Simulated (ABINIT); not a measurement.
# TePb (Fm-3m): G0W0 with ABINIT, start to end, part 2 of 3

Aim: the G0W0 gap of TePb (Fm-3m) on LDA, step by step.

ABINIT 10.8.3; LDA and many-body steps on it, plane waves. Known limits of the many-body steps: not at the basis limit; model gap, bands may invert with spin-orbit coupling; exchange with frozen shells missing; mesh may overstate the screening; no spin-orbit coupling; coarse k mesh.

So far. Step 2 (Ground state): The gap is direct, at (0.500, 0.000, 0.000).

**3. Bands along the symmetry lines**

Level of this step: DFT, LDA, plane waves, norm-conserving pseudopotentials (ABINIT).

Levels along a band path, at the cheap level, show where the edges lie and whether the meshes to come will hold them.

run.abi reads:

```
acell 3*1.0 Angstrom
rprim 
  0.000000000000 3.231000000000 3.231000000000
  3.231000000000 -0.000000000000 3.231000000000
  3.231000000000 3.231000000000 -0.000000000000
ntypat 2
znucl 52 82
natom 2
typat 1 2
xred 
  0.500000000000 0.500000000000 0.500000000000
  0.000000000000 0.000000000000 0.000000000000
pp_dirpath "pseudos"
pseudos "Te.upf, Pb.upf"
ecut 34
iscf -2
irdden 1
kptopt 0
nkpt 50
kpt 
  0.00000000 0.00000000 0.00000000
  0.06250000 0.00000000 0.06250000
  0.12500000 0.00000000 0.12500000
  0.18750000 0.00000000 0.18750000
  0.25000000 0.00000000 0.25000000
  0.31250000 0.00000000 0.31250000
  0.37500000 0.00000000 0.37500000
  0.43750000 0.00000000 0.43750000
  0.50000000 0.00000000 0.50000000
  0.51562500 0.03125000 0.51562500
  0.53125000 0.06250000 0.53125000
  0.54687500 0.09375000 0.54687500
  0.56250000 0.12500000 0.56250000
  0.57812500 0.15625000 0.57812500
  0.59375000 0.18750000 0.59375000
  0.60937500 0.21875000 0.60937500
  0.62500000 0.25000000 0.62500000
  0.37500000 0.37500000 0.75000000
  0.32812500 0.32812500 0.65625000
  0.28125000 0.28125000 0.56250000
  0.23437500 0.23437500 0.46875000
  0.18750000 0.18750000 0.37500000
  0.14062500 0.14062500 0.28125000
  0.09375000 0.09375000 0.18750000
  0.04687500 0.04687500 0.09375000
  0.00000000 0.00000000 0.00000000
  0.06250000 0.06250000 0.06250000
  0.12500000 0.12500000 0.12500000
  0.18750000 0.18750000 0.18750000
  0.25000000 0.25000000 0.25000000
  0.31250000 0.31250000 0.31250000
  0.37500000 0.37500000 0.37500000
  0.43750000 0.43750000 0.43750000
  0.50000000 0.50000000 0.50000000
  0.50000000 0.46875000 0.53125000
  0.50000000 0.43750000 0.56250000
  0.50000000 0.40625000 0.59375000
  0.50000000 0.37500000 0.62500000
  0.50000000 0.34375000 0.65625000
  0.50000000 0.31250000 0.68750000
  0.50000000 0.28125000 0.71875000
  0.50000000 0.25000000 0.75000000
  0.50000000 0.21875000 0.71875000
  0.50000000 0.18750000 0.68750000
  0.50000000 0.15625000 0.65625000
  0.50000000 0.12500000 0.62500000
  0.50000000 0.09375000 0.59375000
  0.50000000 0.06250000 0.56250000
  0.50000000 0.03125000 0.53125000
  0.50000000 0.00000000 0.50000000
istwfk *1
nband 22
nbdbuf 2
tolwfr 1e-08
nstep 40
prtwf 0
prtvol 0
indata_prefix "in"
outdata_prefix "out"
tmpdata_prefix "tmp"
```

Run with:

```sh
$ OMP_NUM_THREADS=1 mpirun -n 4 abinit run.abi > log
```

Numbers of over 12 decimals in the logs are rounded to 6 here.

What it wrote:

```text
.Version 10.8.3 of ABINIT. v10.8.2 released Aug 2026.

 Symmetries : space group Fm -3 m (#225); Bravais cF (face-center cubic)
[... echo of the input left out ...]
== DATASET  1 ==================================================================
-   mpi_nproc: 4, omp_nthreads: 1 (-1 if OMP is not activated)

--- !DatasetInfo
iteration_state: {dtset: 1, }
dimensions: {natom: 2, nkpt: 50, mband: 22, nsppol: 1, nspinor: 1, nspden: 1, mpw: 4338, }
cutoff_energies: {ecut:  34.0, pawecutdg:  -1.0, }
electrons: {nelect:   3.00000000E+01, charge:   0.00000000E+00, occopt:   1.00000000E+00, tsmear:   1.00000000E-02, }

 Real(R)+Recip(G) space primitive vectors, cartesian coordinates (Bohr,Bohr^-1):
 R(1)=  0.0000000  6.1057051  6.1057051  G(1)= -0.0818906  0.0818906  0.0818906
 R(2)=  6.1057051  0.0000000  6.1057051  G(2)=  0.0818906 -0.0818906  0.0818906
 R(3)=  6.1057051  6.1057051  0.0000000  G(3)=  0.0818906  0.0818906 -0.0818906
 Unit cell volume ucvol=  4.5523692E+02 bohr^3
 Angles (23,13,12)=  6.00000000E+01  6.00000000E+01  6.00000000E+01 degrees

 getcut: wavevector=  0.0000  0.0000  0.0000  ngfft=  48  48  48
         ecut(hartree)=     34.000   => boxcut(ratio)=   2.11780

--- Pseudopotential description ------------------------------------------------
- Te Generated using ONCVPSP code by D. R. Hamann
- 52.00000  16.00000  180309                  znucl, zion, pspdat
12 -1012 2 -1 1278                            pspcod,pspxc,lmax,lloc,mmax
     nproj     2     2     2
  pspatm : epsatm=   36.15519577
         --- l  ekb(1:nproj) -->
             0    6.378114    0.800275
             1    5.754725    1.077586
             2   -5.964186   -1.845108
 pspatm: atomic psp has been read  and splines computed

- Pb Generated using ONCVPSP code by D. R. Hamann
- 82.00000  14.00000  180309                  znucl, zion, pspdat
12 -1012 2 -1 1638                            pspcod,pspxc,lmax,lloc,mmax
     nproj     2     2     2
  pspatm : epsatm=   44.14136491
         --- l  ekb(1:nproj) -->
[...]
pspatm: atomic psp has been read  and splines computed

--------------------------------------------------------------------------------

================================================================================
 prteigrs : about to open file out_EIG
 Non-SCF case, kpt    1 (  0.00000  0.00000  0.00000), residuals and eigenvalues=
  1.97E-09  5.12E-09  9.94E-10  1.59E-09  2.32E-09  5.50E-09  6.88E-09  1.59E-09
  3.31E-09  8.23E-09  2.89E-09  5.68E-09  2.83E-09  5.08E-09  7.38E-09  4.76E-09
  4.14E-09  9.30E-09  8.78E-09  4.75E-09  5.66E-09  5.07E-05
 -1.1828E+00 -1.1828E+00 -1.1826E+00 -1.1826E+00 -1.1826E+00 -4.6734E-01
 -4.6734E-01 -4.6689E-01 -4.6689E-01 -4.6689E-01 -3.0080E-01 -6.8403E-02
[...]
3.5823E-01  3.5823E-01  3.5823E-01  4.1666E-01
 Non-SCF case, kpt    2 (  0.06250  0.00000  0.06250), residuals and eigenvalues=
  8.61E-09  8.59E-09  2.48E-09  3.98E-09  7.27E-09  3.08E-09  8.02E-09  2.43E-09
[...]
3.4703E-01  3.6634E-01  3.6634E-01  4.2685E-01
 Non-SCF case, kpt    3 (  0.12500  0.00000  0.12500), residuals and eigenvalues=
[...]
3.2741E-01  3.8809E-01  3.8809E-01  4.3287E-01
[...]
Non-SCF case, kpt   49 (  0.50000  0.03125  0.53125), residuals and eigenvalues=
[...]
Non-SCF case, kpt   50 (  0.50000  0.00000  0.50000), residuals and eigenvalues=
[...]
--- !ResultsGS
iteration_state: {dtset: 1, }
comment   : Summary of ground state results
lattice_vectors:
- [  0.0000000,   6.1057051,   6.1057051, ]
- [  6.1057051,  -0.0000000,   6.1057051, ]
- [  6.1057051,   6.1057051,  -0.0000000, ]
lattice_lengths: [   8.63477,    8.63477,    8.63477, ]
lattice_angles: [ 60.000,  60.000,  60.000, ] # degrees, (23, 13, 12)
lattice_volume:   4.5523692E+02
convergence: {deltae:  0.000E+00, res2:  0.000E+00, residm:  9.976E-09, diffor:  0.000E+00, }
etotal    :  -1.74919342E+02
entropy   :   0.00000000E+00
fermie    :   1.42413081E-01
cartesian_stress_tensor: null
pressure_GPa: null
xred      :
- [  5.0000E-01,   5.0000E-01,   5.0000E-01, Te]
- [  0.0000E+00,   0.0000E+00,   0.0000E+00, Pb]
cartesian_forces: null
force_length_stats: {min: null, max: null, mean: null, }

 Integrated electronic density in atomic spheres:
 ------------------------------------------------
 Atom  Sphere_radius  Integrated_density
[...]
================================================================================

 ----iterations are completed or convergence reached----

 Mean square residual over all n,k,spin=   51.139E-10; max=  99.761E-10
 reduced coordinates (array xred) for    2 atoms
       0.500000000000      0.500000000000      0.500000000000
       0.000000000000      0.000000000000      0.000000000000

 cartesian coordinates (angstrom) at end:
    1      3.231000     3.231000     3.231000
    2      0.000000     0.000000     0.000000
 length scales=  1.889726125908  1.889726125908  1.889726125908 bohr
              =  1.000000000000  1.000000000000  1.000000000000 angstroms
 prteigrs : about to open file out_EIG
 Eigenvalues (hartree) for nkpt=  50  k points:
 kpt#   1, nband= 22, wtk=  1.00000, kpt=  0.0000  0.0000  0.0000 (reduced coord)
[...]
kpt#   2, nband= 22, wtk=  1.00000, kpt=  0.0625  0.0000  0.0625 (reduced coord)
[...]
kpt#   3, nband= 22, wtk=  1.00000, kpt=  0.1250  0.0000  0.1250 (reduced coord)
[...]
kpt#  49, nband= 22, wtk=  1.00000, kpt=  0.5000  0.0313  0.5313 (reduced coord)
[...]
0.33571    0.34218    0.38449    0.52708    0.54162    0.54879
 kpt#  50, nband= 22, wtk=  1.00000, kpt=  0.5000  0.0000  0.5000 (reduced coord)
  -1.18284   -1.18282   -1.18262   -1.18259   -1.18259   -0.46975   -0.46726   -0.46692
  -0.46592   -0.46592   -0.23939   -0.12925   -0.02222    0.04063    0.04063    0.26425
   0.34148    0.34148    0.38546    0.52406    0.54506    0.55316

== END DATASET(S) ==============================================================
================================================================================

 -outvars: echo values of variables after computation  --------
            nband          22
             nkpt          50
          spgroup         225
 [... the other variables as echoed above ...]

 Calculation completed.
```

Run time: 5.9 min. Hardware: 4 MPI ranks of Intel Xeon at 2.80GHz (Skylake/Cascade Lake), shared host; peak memory 0.36 GiB; 3.6 min of CPU time.

This step gave:

* gap: 0.6555 eV
* k of the valence top: 0.5, 0.5, 0.5
* k of the conduction bottom: 0.5, 0.5, 0.5
* least direct gap: 0.6555 eV

The gap is 0.656 eV, as in the run before at this level.

The electronic bands at the labelled points (eV, zero at the top of the highest filled band):

```
    point  band 12  band 13  band 14  band 15  band 16  band 17  band 18  band 19
        Γ    -5.74    -1.31    -1.31    -1.31     4.03     4.03     4.03     5.87
        X    -7.39    -4.48    -2.77    -2.77     3.32     5.42     5.42     6.61
        U    -8.04    -4.10    -2.27    -2.07     3.54     3.75     5.14     5.89
jump to K    -8.04    -4.10    -2.27    -2.07     3.54     3.75     5.14     5.89
        Γ    -5.74    -1.31    -1.31    -1.31     4.03     4.03     4.03     5.87
        L    -8.65    -0.84    -0.84     0.00     0.66     1.24     1.24     8.37
        W    -8.07    -3.76    -3.76    -0.32     1.61     5.22     5.22     6.83
        X    -7.39    -4.48    -2.77    -2.77     3.32     5.42     5.42     6.61
```

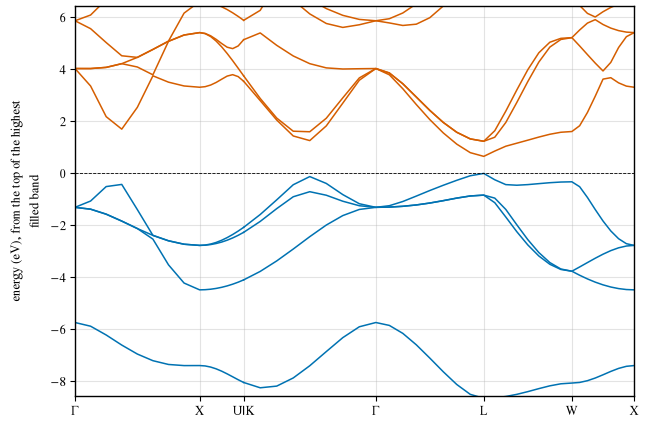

Electronic bands along the path; lines of filled and empty bands in two colours.

**4. Empty states on the mesh, 4×4×4 mesh, 46 bands**

The sums over transitions need many empty states on a uniform mesh; this step solves for them.

run.abi reads:

```
acell 3*1.0 Angstrom
rprim 
  0.000000000000 3.231000000000 3.231000000000
  3.231000000000 -0.000000000000 3.231000000000
  3.231000000000 3.231000000000 -0.000000000000
ntypat 2
znucl 52 82
natom 2
typat 1 2
xred 
  0.500000000000 0.500000000000 0.500000000000
  0.000000000000 0.000000000000 0.000000000000
pp_dirpath "pseudos"
pseudos "Te.upf, Pb.upf"
ecut 34
ngkpt 4 4 4
nshiftk 1
shiftk 0 0 0
kptopt 1
chksymbreak 0
iscf -2
irdden 1
istwfk *1
nband 46
nbdbuf 4
tolwfr 1e-09
nstep 60
prtvol 0
indata_prefix "in"
outdata_prefix "out"
tmpdata_prefix "tmp"
```

What it wrote:

```text
.Version 10.8.3 of ABINIT. v10.8.2 released Aug 2026.

 Symmetries : space group Fm -3 m (#225); Bravais cF (face-center cubic)
[... echo of the input left out ...]
== DATASET  1 ==================================================================
-   mpi_nproc: 4, omp_nthreads: 1 (-1 if OMP is not activated)

--- !DatasetInfo
iteration_state: {dtset: 1, }
dimensions: {natom: 2, nkpt: 8, mband: 46, nsppol: 1, nspinor: 1, nspden: 1, mpw: 4338, }
cutoff_energies: {ecut:  34.0, pawecutdg:  -1.0, }
electrons: {nelect:   3.00000000E+01, charge:   0.00000000E+00, occopt:   1.00000000E+00, tsmear:   1.00000000E-02, }

 Real(R)+Recip(G) space primitive vectors, cartesian coordinates (Bohr,Bohr^-1):
 R(1)=  0.0000000  6.1057051  6.1057051  G(1)= -0.0818906  0.0818906  0.0818906
 R(2)=  6.1057051  0.0000000  6.1057051  G(2)=  0.0818906 -0.0818906  0.0818906
 R(3)=  6.1057051  6.1057051  0.0000000  G(3)=  0.0818906  0.0818906 -0.0818906
 Unit cell volume ucvol=  4.5523692E+02 bohr^3
 Angles (23,13,12)=  6.00000000E+01  6.00000000E+01  6.00000000E+01 degrees

 getcut: wavevector=  0.0000  0.0000  0.0000  ngfft=  48  48  48
         ecut(hartree)=     34.000   => boxcut(ratio)=   2.11780

--- Pseudopotential description ------------------------------------------------
- Te Generated using ONCVPSP code by D. R. Hamann
- 52.00000  16.00000  180309                  znucl, zion, pspdat
12 -1012 2 -1 1278                            pspcod,pspxc,lmax,lloc,mmax
     nproj     2     2     2
  pspatm : epsatm=   36.15519577
         --- l  ekb(1:nproj) -->
             0    6.378114    0.800275
             1    5.754725    1.077586
             2   -5.964186   -1.845108
 pspatm: atomic psp has been read  and splines computed

- Pb Generated using ONCVPSP code by D. R. Hamann
- 82.00000  14.00000  180309                  znucl, zion, pspdat
12 -1012 2 -1 1638                            pspcod,pspxc,lmax,lloc,mmax
     nproj     2     2     2
  pspatm : epsatm=   44.14136491
         --- l  ekb(1:nproj) -->
[...]
pspatm: atomic psp has been read  and splines computed

--------------------------------------------------------------------------------

================================================================================
 prteigrs : about to open file out_EIG
 Non-SCF case, kpt    1 (  0.00000  0.00000  0.00000), residuals and eigenvalues=
  1.09E-10  2.85E-10  2.45E-10  2.20E-10  2.24E-10  3.31E-10  5.54E-10  1.53E-10
  8.22E-10  8.67E-10  4.95E-10  2.13E-10  2.36E-10  3.71E-10  7.70E-10  5.03E-10
  6.05E-10  6.63E-10  2.46E-10  3.67E-10  8.42E-10  5.63E-10  2.81E-10  2.84E-10
[...]
4.99E-10  7.07E-10  4.09E-09  9.16E-08  1.25E-04  4.43E-04
 -1.1828E+00 -1.1828E+00 -1.1826E+00 -1.1826E+00 -1.1826E+00 -4.6734E-01
 -4.6734E-01 -4.6689E-01 -4.6689E-01 -4.6689E-01 -3.0080E-01 -6.8403E-02
[...]
1.0828E+00  1.0915E+00  1.0915E+00  1.0915E+00  1.1820E+00  1.1820E+00
  1.1820E+00  1.2207E+00  1.2768E+00  1.2881E+00
 prteigrs : prtvol=0 or 1, do not print more k-points.

--- !ResultsGS
iteration_state: {dtset: 1, }
comment   : Summary of ground state results
lattice_vectors:
- [  0.0000000,   6.1057051,   6.1057051, ]
- [  6.1057051,  -0.0000000,   6.1057051, ]
- [  6.1057051,   6.1057051,  -0.0000000, ]
lattice_lengths: [   8.63477,    8.63477,    8.63477, ]
lattice_angles: [ 60.000,  60.000,  60.000, ] # degrees, (23, 13, 12)
lattice_volume:   4.5523692E+02
convergence: {deltae:  0.000E+00, res2:  0.000E+00, residm:  9.996E-10, diffor:  0.000E+00, }
etotal    :  -1.74919342E+02
entropy   :   0.00000000E+00
fermie    :   1.42413081E-01
cartesian_stress_tensor: null
pressure_GPa: null
xred      :
- [  5.0000E-01,   5.0000E-01,   5.0000E-01, Te]
- [  0.0000E+00,   0.0000E+00,   0.0000E+00, Pb]
cartesian_forces: null
force_length_stats: {min: null, max: null, mean: null, }

 Integrated electronic density in atomic spheres:
 ------------------------------------------------
 Atom  Sphere_radius  Integrated_density
[...]
================================================================================

 ----iterations are completed or convergence reached----

 Mean square residual over all n,k,spin=   48.339E-11; max=  99.960E-11
 reduced coordinates (array xred) for    2 atoms
       0.500000000000      0.500000000000      0.500000000000
       0.000000000000      0.000000000000      0.000000000000

 cartesian coordinates (angstrom) at end:
    1      3.231000     3.231000     3.231000
    2      0.000000     0.000000     0.000000
 length scales=  1.889726125908  1.889726125908  1.889726125908 bohr
              =  1.000000000000  1.000000000000  1.000000000000 angstroms
 prteigrs : about to open file out_EIG
 Eigenvalues (hartree) for nkpt=   8  k points:
 kpt#   1, nband= 46, wtk=  0.01563, kpt=  0.0000  0.0000  0.0000 (reduced coord)
[...]
0.44191    0.85338    0.85338    0.85338    0.86840    0.86840    0.86840    0.93587
   0.93587    0.93587    0.95994    0.95994    1.08281    1.09154    1.09154    1.09154
   1.18197    1.18197    1.18197    1.22072    1.27675    1.28813
 prteigrs : prtvol=0 or 1, do not print more k-points.

== END DATASET(S) ==============================================================
================================================================================

 -outvars: echo values of variables after computation  --------
            nband          46
             nkpt           8
          spgroup         225
 [... the other variables as echoed above ...]

 Calculation completed.
```

Wall time 45 s (4 MPI ranks); peak memory 0.31 GiB.

This step gave:

| Quantity | Value |
| --- | --- |
| gap | 0.6555 eV |
| k of the valence top | 0.5, 0, 0 |
| k of the conduction bottom | 0.5, 0, 0 |
| least direct gap | 0.6555 eV |
| k points computed | 8 |
| lowest point of the top converged band, above the valence top | 25.22 eV |

On this mesh the gap is 0.656 eV.

**5. Screening, 4×4×4 mesh, 42 bands, screening to 87.1 eV**

The RPA dielectric matrix is built and inverted for each q.

This step: RPA screening on LDA, plane waves, norm-conserving pseudopotentials.

run.abi: that of step 4 with these lines changed.

```diff
@@ -20,10 +20,11 @@
 chksymbreak 0
-iscf -2
-irdden 1
 istwfk *1
-nband 46
-nbdbuf 4
-tolwfr 1e-09
-nstep 60
-prtvol 0
+occopt 1
+irdwfk 1
+optdriver 3
+nband 42
+ecuteps 3.2
+inclvkb 2
+awtr 1
+symchi 1
 indata_prefix "in"
```

What it wrote:

```text
.Version 10.8.3 of ABINIT. v10.8.2 released Aug 2026.

 Symmetries : space group Fm -3 m (#225); Bravais cF (face-center cubic)
[... echo of the input left out ...]
== DATASET  1 ==================================================================
-   mpi_nproc: 4, omp_nthreads: 1 (-1 if OMP is not activated)

--- !DatasetInfo
iteration_state: {dtset: 1, }
dimensions: {natom: 2, nkpt: 8, mband: 42, nsppol: 1, nspinor: 1, nspden: 1, mpw: 4338, }
cutoff_energies: {ecut:  34.0, pawecutdg:  -1.0, }
electrons: {nelect:   3.00000000E+01, charge:   0.00000000E+00, occopt:   1.00000000E+00, tsmear:   1.00000000E-02, }

 SCREENING: Calculation of the susceptibility and dielectric matrices

 Based on a program developped by R.W. Godby, V. Olevano, G. Onida, and L. Reining.
 Incorporated in ABINIT by V. Olevano, G.-M. Rignanese, and M. Torrent.
.Using double precision arithmetic ; gwpc =  8

[... cell and pseudopotentials left out ...]
--------------------------------------------------------------------------------

 ==== K-mesh for the wavefunctions ====
 Number of points in the irreducible wedge :     8
[... list of points left out ...]
 Together with 48 symmetry operations and time-reversal symmetry
 yields    64 points in the full Brillouin Zone.

 ==== Q-mesh for the screening function ====
 Number of points in the irreducible wedge :     8
[... list of points left out ...]
 Together with 48 symmetry operations and time-reversal symmetry
 yields    64 points in the full Brillouin Zone.

 setmesh: FFT mesh size selected  =    30x   30x   30
          total number of points  =        27000

 vcoul_init : cutoff-mode = AUXILIARY_FUNCTION
 q-points for optical limit:   1
     1)      0.000010    0.000020    0.000030

- screening: taking advantage of time-reversal symmetry
- Maximum band index for partially occupied states nbvw = 15
- Remaining bands to be divided among processors   nbcw = 27
- Number of bands treated by each node ~6

 Number of electrons calculated from density =   30.0000; Expected =   30.0000
 average of density, n =  0.065900
 r_s =    1.5358
 omega_plasma =   24.7627 [eV]

 calculating chi0 at frequencies [eV] :
  1    0.000000E+00    0.000000E+00
  2    0.000000E+00    2.476267E+01

--------------------------------------------------------------------------------
  q-point number  1        q = ( 0.000000, 0.000000, 0.000000) [r.l.u.]
--------------------------------------------------------------------------------
[... chi0 elements left out ...]
 For q-point:  0.000010 0.000020 0.000030
  dielectric constant =  43.5919
  dielectric constant without local fields =  47.0998

  Average fulfillment of the sum rule on Im[epsilon] for q-point    1 :     36.67  [%]
[... wings left out ...]
  q-point number  2        q = ( 0.250000, 0.000000, 0.000000) [r.l.u.]
--------------------------------------------------------------------------------
[... chi0 elements left out ...]
  Average fulfillment of the sum rule on Im[epsilon] for q-point    2 :     56.72  [%]

 [... 6 further q-points ...]
```

The job ended after 65 s (4 MPI ranks; peak memory 0.73 GiB).

This step gave:

| Item | Value |
| --- | --- |
| ε∞ with local fields, on this mesh, along the program's q direction | 43.59 |
| the same without local fields | 47.10 |
| plasma frequency | 24.76 eV |
| plane waves in the screening matrix | 137 |

Local fields lower ε∞ by 7 %.

(Part 2 of 3 ends here.)

[Paths, hosts, dates, memory and timing lines, banners, echoed tables and standing remarks are left out of the program output.]

[Logs are printed without paths, hosts, clocks, repeated set-up lines and the standing remarks that a program may print on its own settings, such as how far it seeks lower states.]

[Runs of the session that timed out or met a known fault of the program may be left out.]

[Hosts, paths, dates, database ids (printed as entryN), source tags and the programs' standing remarks are cut or masked in the printed files.]

[G0W0 gaps are taken among the corrected bands and points alone; a level outside them can change the order at an edge.]

[Where the unnamed code stands beside ABINIT at settings called matched, ABINIT's density can come from a denser mesh and the files from another edition; pairs whose starting gaps differed by over 0.03 eV were left out, so agreement reads better than it is.]
